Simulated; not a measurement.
# GeH₆O₂Si: one molecule under many settings

Aim: run GeH₆O₂Si under a spread of inputs, and see what each costs and gives.

Computed with an electronic-structure code, Gaussian basis. Level: the settings change from run to run.

### Step 1. The relaxed structure

The geometry comes from an earlier relaxation with PBE0-D4 in a triple-zeta def2 set; it is a stationary point, not always the lowest conformer.

SMILES `O[SiH2][O][GeH3]`, 10 atoms, charge 0, spin multiplicity 1.

Atoms are counted from 1 here; the program's logs count them from 0.

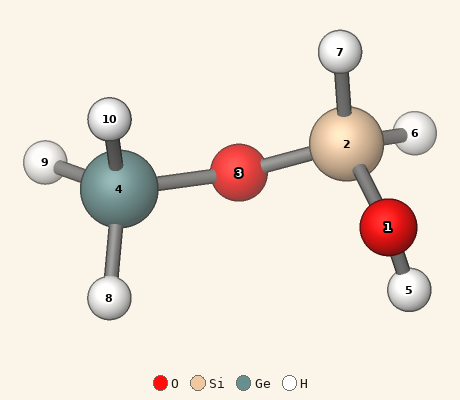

The geometry (oxygen red, silicon light orange, germanium teal, hydrogen white); atoms are numbered from 1 in the order of the file.

As a file:

```
O    -0.9570    0.5343   -1.8370
Si   -0.2696    1.2310   -0.5166
O    -0.1836    0.2241    0.7594
Ge    0.6777   -1.3061    1.0473
H    -1.8972    0.3525   -1.8059
H    -1.0653    2.3994   -0.0652
H     1.0861    1.6158   -0.9759
H    -0.2350   -2.4554    0.5947
H     0.9375   -1.3580    2.5572
H     1.9893   -1.2889    0.2449
```

### Step 2. B2PLYP/def2-TZVPD

Options: density fitting with def2-universal-jkfit, the search for lower states set to full.

Contents of in.yaml:

```yaml
crystal:
  periodic: [false, false, false]
  atoms:
    - {symbol: O, position_ang: [-0.957040, 0.534300, -1.837007]}
    - {symbol: Si, position_ang: [-0.269605, 1.230989, -0.516561]}
    - {symbol: O, position_ang: [-0.183595, 0.224079, 0.759396]}
    - {symbol: Ge, position_ang: [0.677685, -1.306086, 1.047303]}
    - {symbol: H, position_ang: [-1.897208, 0.352534, -1.805933]}
    - {symbol: H, position_ang: [-1.065332, 2.399374, -0.065179]}
    - {symbol: H, position_ang: [1.086134, 1.615816, -0.975918]}
    - {symbol: H, position_ang: [-0.234980, -2.455391, 0.594712]}
    - {symbol: H, position_ang: [0.937524, -1.358047, 2.557236]}
    - {symbol: H, position_ang: [1.989317, -1.288868, 0.244948]}
basis:
  gaussian: {orbitals: def2-TZVPD, fitting: {mean_field: def2-universal-jkfit}}
hamiltonian: {xc: {name: B2PLYP}}
scf: {lower_state_search: full}
```

Command:

```console
$ dft run in.yaml --threads 4 --pin off --events-out ev --progress --plain --max-ram 10444MiB
```

The log of the run:

```text
Functional definition: B2PLYP
  name "B2PLYP"
  cite "Grimme, J. Chem. Phys. 124, 034108 (2006) doi:10.1063/1.2148954"
  cite "Becke, Phys. Rev. A 38, 3098 (1988) doi:10.1103/PhysRevA.38.3098"
  cite "Lee, Yang & Parr, Phys. Rev. B 37, 785 (1988) doi:10.1103/PhysRevB.37.785"
  parameter a = 0.53
  parameter c = 0.27
  exchange = (1 - a)*b88_x + a*exact_x
  correlation = (1 - c)*lyp_c + c*(mp2_os + mp2_ss)
656 factors; integrals over basis functions are off by at most 8.8e-1 eV
mean field evaluation 1: about -68562.7577 eV, gradient 6.5e1 eV
mean field evaluation 2: about -68562.7576 eV, gradient 6.5e1 eV
mean field evaluation 4: about -68569.1617 eV, gradient 5.1e0 eV
mean field evaluation 8: about -68569.2099 eV, gradient 3.0e-2 eV
mean field evaluation 16: about -68569.2099 eV, gradient 2.9e-6 eV
mean field -68569.20986286 eV, -2519.8719845802 hartree, gradient 2.9e-6 eV, S^2 0.000000; 0 other end points of the search recorded, 0 dependent functions left out
16 core orbitals not correlated: weight in the atoms' cores, before any rotation towards them, 1.000 or more for the frozen orbitals, at most 0.000 for the correlated occupied ones
reference -68569.21005654 eV, -2519.8719916980 hartree; 18, 18 occupied and 197, 197 virtual orbitals, 656 factors
second order -28.01434003 eV of doubles, -0.00000000 eV of singles
Total energy: -68576.77392835 eV, -2520.1499588600 hartree
```

Wall time 3 s (4 threads of Intel Xeon Platinum 8375C at 2.90GHz, shared host).

### Step 3. wB97/ANO-RCC-VTZP

in.yaml, as its differences from that of step 2:

```diff
@@ -14,4 +14,4 @@
 basis:
-  gaussian: {orbitals: def2-TZVPD, fitting: {mean_field: def2-universal-jkfit}}
-hamiltonian: {xc: {name: B2PLYP}}
-scf: {lower_state_search: full}
+  gaussian: {orbitals: ANO-RCC-VTZP}
+hamiltonian: {xc: {name: wB97}}
+output: {forces: true}
```

Launched as before.

The log of the run, cut to the lines that bear on the results:

```text
Functional definition: wB97
  name "wB97"
  cite "Chai & Head-Gordon, J. Chem. Phys. 128, 084106 (2008) doi:10.1063/1.2834918"
  cite "Becke, J. Chem. Phys. 107, 8554 (1997) doi:10.1063/1.475007"
[...]
  # The coefficients of nought are those of the uniform gas.
[...]
      + integral(e_c_pw_opposite_spin*poly(b97_u_opposite, 1, cos1, cos2, cos3, cos4))
1574 factors; their error is unknown
535 factors; integrals over basis functions are off by at most 6.1e-5 eV
[...]
mean field -69210.60772710 eV, -2543.4429213360 hartree, gradient 2.4e-5 eV, S^2 0.000000; 0 other end points of the search recorded, 0 dependent functions left out
[...]
reference -69210.60770556 eV, -2543.4429205444 hartree; 34, 34 occupied and 187, 187 virtual orbitals, 1574 factors
Total energy: -69210.60770556 eV, -2543.4429205444 hartree
Relativity: scalar
Atom 0 at    -0.957040     0.534300    -1.837007 Å, force    -0.259093    -0.167360    -0.227362 eV/Å
Atom 1 at    -0.269605     1.230989    -0.516561 Å, force     0.190237     0.463723     0.105005 eV/Å
Atom 2 at    -0.183595     0.224079     0.759396 Å, force     0.003366    -0.165565     0.170818 eV/Å
Atom 3 at     0.677685    -1.306086     1.047303 Å, force     0.150146    -0.317924     0.113575 eV/Å
Atom 4 at    -1.897208     0.352534    -1.805933 Å, force     0.061902    -0.008444    -0.049622 eV/Å
Atom 5 at    -1.065332     2.399374    -0.065179 Å, force     0.032773    -0.058818    -0.046294 eV/Å
Atom 6 at     1.086134     1.615816    -0.975918 Å, force    -0.044274    -0.023875     0.021706 eV/Å
Atom 7 at    -0.234980    -2.455391     0.594712 Å, force     0.182406     0.245484     0.084442 eV/Å
Atom 8 at     0.937524    -1.358047     2.557236 Å, force    -0.052662     0.015320    -0.319770 eV/Å
Atom 9 at     1.989317    -1.288868     0.244948 Å, force    -0.264801     0.017459     0.147501 eV/Å
Dipole moment:    -0.079939    -0.247650     0.125641 e Å
```

It took 12 s on 4 threads of Intel Xeon Platinum 8375C at 2.90GHz, shared host; peak memory 0.74 GiB.

Largest force 0.512 eV/Å, dipole 1.39 D.

### Step 4. BHLYP/def2-TZVPP

This run has atoms shaken by 0.15 Å.

Contents of in.yaml:

```yaml
crystal:
  periodic: [false, false, false]
  atoms:
    - {symbol: O, position_ang: [-1.035023, 0.219863, -1.868064]}
    - {symbol: Si, position_ang: [-0.439857, 1.179084, -0.304173]}
    - {symbol: O, position_ang: [0.085773, 0.106837, 0.681012]}
    - {symbol: Ge, position_ang: [0.537669, -1.470251, 1.034271]}
    - {symbol: H, position_ang: [-2.084577, 0.445544, -1.873618]}
    - {symbol: H, position_ang: [-1.125998, 2.365046, -0.033710]}
    - {symbol: H, position_ang: [1.137680, 1.589349, -0.913686]}
    - {symbol: H, position_ang: [-0.377266, -2.627605, 0.689942]}
    - {symbol: H, position_ang: [0.782890, -1.290593, 2.539123]}
    - {symbol: H, position_ang: [1.981045, -1.268073, 0.310225]}
basis:
  gaussian: {orbitals: def2-TZVPP}
hamiltonian: {xc: {name: BHLYP}}
output: {forces: true}
```

Launched as before.

The log of the run, cut to the lines that bear on the results:

```text
Functional definition: BHLYP
  name "BHLYP"
  cite "Becke, J. Chem. Phys. 98, 1372 (1993) doi:10.1063/1.464304"
  cite "Becke, Phys. Rev. A 38, 3098 (1988) doi:10.1103/PhysRevA.38.3098"
  cite "Lee, Yang & Parr, Phys. Rev. B 37, 785 (1988) doi:10.1103/PhysRevB.37.785"
[...]
1478 factors; their error is unknown
[...]
mean field -68587.46125787 eV, -2520.5427109759 hartree, gradient 2.9e-5 eV, S^2 0.000000; 0 other end points of the search recorded, 0 dependent functions left out
[...]
reference -68587.46145754 eV, -2520.5427183134 hartree; 34, 34 occupied and 202, 202 virtual orbitals, 1478 factors
Total energy: -68587.46145754 eV, -2520.5427183134 hartree
Atom 0 at    -1.035023     0.219863    -1.868064 Å, force    -3.941084     3.423790     3.895633 eV/Å
Atom 1 at    -0.439857     1.179084    -0.304173 Å, force     4.453414    -1.838592    -7.189247 eV/Å
Atom 2 at     0.085773     0.106837     0.681012 Å, force    -2.689281     1.864546     1.163289 eV/Å
Atom 3 at     0.537669    -1.470251     1.034271 Å, force     3.328837    -1.436424     0.673017 eV/Å
Atom 4 at    -2.084577     0.445544    -1.873618 Å, force     4.234672    -1.161750    -0.343401 eV/Å
Atom 5 at    -1.125998     2.365046    -0.033710 Å, force    -1.338530     0.754513     0.740110 eV/Å
Atom 6 at     1.137680     1.589349    -0.913686 Å, force    -2.700942     0.018575     0.780760 eV/Å
Atom 7 at    -0.377266    -2.627605     0.689942 Å, force    -0.117884     0.088847    -0.250750 eV/Å
Atom 8 at     0.782890    -1.290593     2.539123 Å, force    -0.122632    -0.571353     0.038735 eV/Å
Atom 9 at     1.981045    -1.268073     0.310225 Å, force    -1.106570    -1.142153     0.491855 eV/Å
Dipole moment:    -0.531330    -0.085601     0.488618 e Å
```

It took 3 s on 4 threads of Intel Xeon Platinum 8375C at 2.90GHz, shared host; peak memory 0.71 GiB.

Largest force 8.654 eV/Å, dipole 3.49 D.

### Step 5. PBEsol/aug-pcseg-2

This run has multiplicity 3, a point charge of -1.00 e beside it, D3(BJ) dispersion.

Contents of in.yaml:

```yaml
crystal:
  periodic: [false, false, false]
  atoms:
    - {symbol: O, position_ang: [-0.957040, 0.534300, -1.837007]}
    - {symbol: Si, position_ang: [-0.269605, 1.230989, -0.516561]}
    - {symbol: O, position_ang: [-0.183595, 0.224079, 0.759396]}
    - {symbol: Ge, position_ang: [0.677685, -1.306086, 1.047303]}
    - {symbol: H, position_ang: [-1.897208, 0.352534, -1.805933]}
    - {symbol: H, position_ang: [-1.065332, 2.399374, -0.065179]}
    - {symbol: H, position_ang: [1.086134, 1.615816, -0.975918]}
    - {symbol: H, position_ang: [-0.234980, -2.455391, 0.594712]}
    - {symbol: H, position_ang: [0.937524, -1.358047, 2.557236]}
    - {symbol: H, position_ang: [1.989317, -1.288868, 0.244948]}
basis:
  gaussian: {orbitals: aug-pcseg-2, point_charges: [{charge: -1.00, position_ang: [5.372, -0.225, 0.403]}]}
magnetization: {spin_polarized: true, initial_magnetization: 2}
hamiltonian: {xc: {name: PBEsol}, dispersion: d3bj}
output: {forces: true}
```

Same command.

The log of the run, cut to the lines that bear on the results:

```text
Functional definition: PBEsol
  name "PBEsol"
  cite "Perdew et al., Phys. Rev. Lett. 100, 136406 (2008) doi:10.1103/PhysRevLett.100.136406"
  cite "Perdew, Burke & Ernzerhof, Phys. Rev. Lett. 77, 3865 (1996) doi:10.1103/PhysRevLett.77.3865"
  parent pbesol
[...]
1527 factors; their error is unknown
[...]
mean field -68501.74654588 eV, -2517.3927534098 hartree, gradient 1.1e-5 eV, S^2 2.002090; 10 other end points of the search recorded, 0 dependent functions left out
[...]
reference -68501.74664413 eV, -2517.3927570204 hartree; 35, 33 occupied and 304, 306 virtual orbitals, 1527 factors
Total energy: -68501.82836618 eV, -2517.3957602500 hartree
Atom 0 at    -0.957040     0.534300    -1.837007 Å, force     1.339751     0.764638    -0.458109 eV/Å
Atom 1 at    -0.269605     1.230989    -0.516561 Å, force    -1.075624    -0.656121    -0.907765 eV/Å
Atom 2 at    -0.183595     0.224079     0.759396 Å, force     0.253724     1.071259     0.532285 eV/Å
Atom 3 at     0.677685    -1.306086     1.047303 Å, force     0.492841    -1.483724     1.112866 eV/Å
Atom 4 at    -1.897208     0.352534    -1.805933 Å, force    -1.348845    -0.463777     0.196870 eV/Å
Atom 5 at    -1.065332     2.399374    -0.065179 Å, force    -0.108872     0.533159     0.021236 eV/Å
Atom 6 at     1.086134     1.615816    -0.975918 Å, force     0.558700     0.237832     0.206009 eV/Å
Atom 7 at    -0.234980    -2.455391     0.594712 Å, force    -0.089959    -0.186964    -0.265818 eV/Å
Atom 8 at     0.937524    -1.358047     2.557236 Å, force    -0.104154     0.122035     0.000176 eV/Å
Atom 9 at     1.989317    -1.288868     0.244948 Å, force     0.320325     0.097204    -0.439169 eV/Å
Dipole moment:     1.462421    -0.017245     0.316046 e Å
```

Run time: 31 s. Hardware: 4 threads of Intel Xeon Platinum 8375C at 2.90GHz, shared host; peak memory 1.9 GiB.

Largest force 1.919 eV/Å, dipole 7.19 D, ⟨S²⟩ 2.002.

[end of part 1 of 2]
